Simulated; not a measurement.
# C2H4FN: inputs that go wrong

2 inputs were typed for C2H4FN. Each is run as it stands; the log then has to tell whether the result can be used.

Computed with an electronic-structure code, Gaussian basis. Level: the settings change from run to run.

1 further run of the same task is left out (it didn't finish).

### Step 1. The molecule

The geometry comes from an earlier relaxation with PBE0-D4 in a triple-zeta def2 set; it is a stationary point, not always the lowest conformer.

8 atoms, charge 0, spin multiplicity 1.

Atoms are counted from 1 here; the program's logs count them from 0.

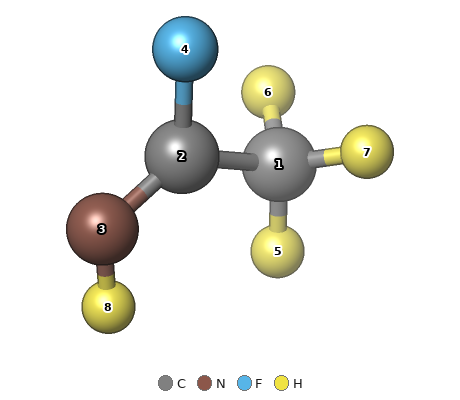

The geometry (carbon grey, nitrogen brown, fluorine blue, hydrogen yellow); atoms are numbered from 1 in the order of the file.

### Step 2. Input 1

Contents of in.yaml:

```yaml
crystal:
  periodic: [false, false, false]
  atoms:
    - {symbol: C, position_ang: [-0.246744, 0.732412, -0.287282]}
    - {symbol: C, position_ang: [0.491441, -0.429375, 0.278409]}
    - {symbol: N, position_ang: [0.166295, -1.620854, 0.450446]}
    - {symbol: F, position_ang: [1.725795, -0.065302, 0.654014]}
    - {symbol: H, position_ang: [-1.250547, 0.447964, -0.597181]}
    - {symbol: H, position_ang: [-0.308720, 1.527713, 0.458869]}
    - {symbol: H, position_ang: [0.298437, 1.132696, -1.144958]}
    - {symbol: H, position_ang: [-0.783858, -1.782254, 0.131984]}
basis:
  gaussian: {orbitals: ANO-RCC-VTZP, final_grid: {core_spheres: 1, valence_spheres: 1, degree: 3}}
hamiltonian: {xc: {name: PBE}}
```

The run is started by

```sh
$ dft run in.yaml --threads 2 --pin off --events-out ev --progress --plain --max-ram 4352MiB
```

Log:

```text
Functional definition: PBE
  name "PBE"
  cite "Perdew, Burke & Ernzerhof, Phys. Rev. Lett. 77, 3865 (1996) doi:10.1103/PhysRevLett.77.3865"
  parent pbe
  parameter kappa = 0.804
  parameter beta = 0.06672455060314922
  exchange = pbe_x(kappa = kappa, mu = beta*pi^2/3)
  correlation = pbe_c(beta = beta)
1104 factors; their error is unknown
mean field evaluation 1: about -6334.5618 eV, gradient 7.5e1 eV
mean field evaluation 2: about -6309.7130 eV, gradient 1.2e2 eV
mean field evaluation 4: about -6345.6077 eV, gradient 8.7e0 eV
mean field evaluation 8: about -6319.0823 eV, gradient 3.2e2 eV
mean field evaluation 16: about -6502.5993 eV, gradient 9.2e0 eV
mean field evaluation 32: about -6503.6162 eV, gradient 2.4e-2 eV
a density is far from that of the atoms, so the factors are made again for it
1860 factors; integrals over basis functions are off by at most 4.0e-5 eV
mean field -6503.55882609 eV, -239.0013785883 hartree, gradient 2.0e-5 eV, S^2 0.000000; 0 other end points of the search recorded, 0 dependent functions left out
reference -6503.55882701 eV, -239.0013786220 hartree; 16, 16 occupied and 160, 160 virtual orbitals, 1860 factors
Total energy: -6503.55882701 eV, -239.0013786220 hartree
Relativity: scalar
```

Run time: 22 s. Hardware: 2 threads of Arm Neoverse V1, shared host; peak memory 0.49 GiB.

**Diagnosis.** The run converged, but a converged run isn't a right one. The integration grid is far too coarse. Its energy carries the error of the grid. Fix: drop final_grid and take the default grid.

### Step 3. Input 2

Contents of in.yaml:

```yaml
crystal:
  periodic: [false, false, false]
  atoms:
    - {symbol: C, position_ang: [0.524388, -0.366683, 0.601260]}
    - {symbol: C, position_ang: [0.524388, -0.416683, 0.301260]}
    - {symbol: N, position_ang: [0.139012, -1.618771, 0.426248]}
    - {symbol: F, position_ang: [1.714194, -0.062889, 0.636125]}
    - {symbol: H, position_ang: [-1.238052, 0.416699, -0.605250]}
    - {symbol: H, position_ang: [-0.348652, 1.524866, 0.430110]}
    - {symbol: H, position_ang: [0.296209, 1.117964, -1.143912]}
    - {symbol: H, position_ang: [-0.775986, -1.800857, 0.163236]}
basis:
  gaussian: {orbitals: def2-SVPD}
total_charge: -1
magnetization: {spin_polarized: true, initial_magnetization: 1}
hamiltonian: {xc: {name: r2SCAN}, dispersion: rvv10}
```

The command is unchanged.

Log, shortened:

```text
Functional definition: r2SCAN+rVV10
  name "r2SCAN+rVV10"
  cite "Furness, Kaplan, Ning, Perdew & Sun, J. Phys. Chem. Lett. 11, 8208 (2020) doi:10.1021/acs.jpclett.0c02405"
  cite "Furness, Kaplan, Ning, Perdew & Sun, J. Phys. Chem. Lett. 11, 9248 (2020) doi:10.1021/acs.jpclett.0c03077"
  cite "Vydrov & Van Voorhis, J. Chem. Phys. 133, 244103 (2010) doi:10.1063/1.3521275"
  cite "Sabatini, Gorni & de Gironcoli, Phys. Rev. B 87, 041108(R) (2013) doi:10.1103/PhysRevB.87.041108"
  cite "Ning et al., Phys. Rev. B 106, 075422 (2022) doi:10.1103/PhysRevB.106.075422"
  parent "r2scan"
[...]
954 factors; their error is unknown
[...]
a density is far from that of the atoms, so the factors are made again for it
1177 factors; integrals over basis functions are off by at most 8.1e-4 eV
mean field -5874.55027625 eV, -215.8857407391 hartree, gradient 2.6e-5 eV, S^2 1.562686; 0 other end points of the search recorded, 0 dependent functions left out
reference -5874.55028964 eV, -215.8857412309 hartree; 17, 16 occupied and 98, 99 virtual orbitals, 1177 factors
Total energy: -5874.55028964 eV, -215.8857412309 hartree
```

It took 53 s on 2 threads of Arm Neoverse V1, shared host; peak memory 0.37 GiB.

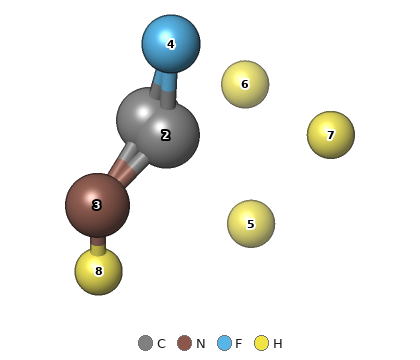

The geometry of this input.

What is wrong: The run converged, but a converged run isn't a right one. One atom was put on top of another. The shortest distance is 0.30 Å (C1–C2), against 1.02 Å in the relaxed molecule. It also asks for charge -1 and multiplicity 2, another species or state than the molecule above. Its coordinates are also moved off the relaxed structure. Its energy is no property of the relaxed molecule. Cure: restore the atom's position, and set charge and spin to those of the species named.

### Step 4. Summary

```tsv
input	level	ended	cause	time
1	PBE/ANO-RCC-VTZP	converged	the integration grid is far too coarse	22 s
2	r2SCAN/def2-SVPD	converged	one atom was put on top of another	53 s
```

In words: 2 converged. The dangerous case is the input that converges on a wrong geometry, charge, spin, basis or grid: often only a look at the input shows it.
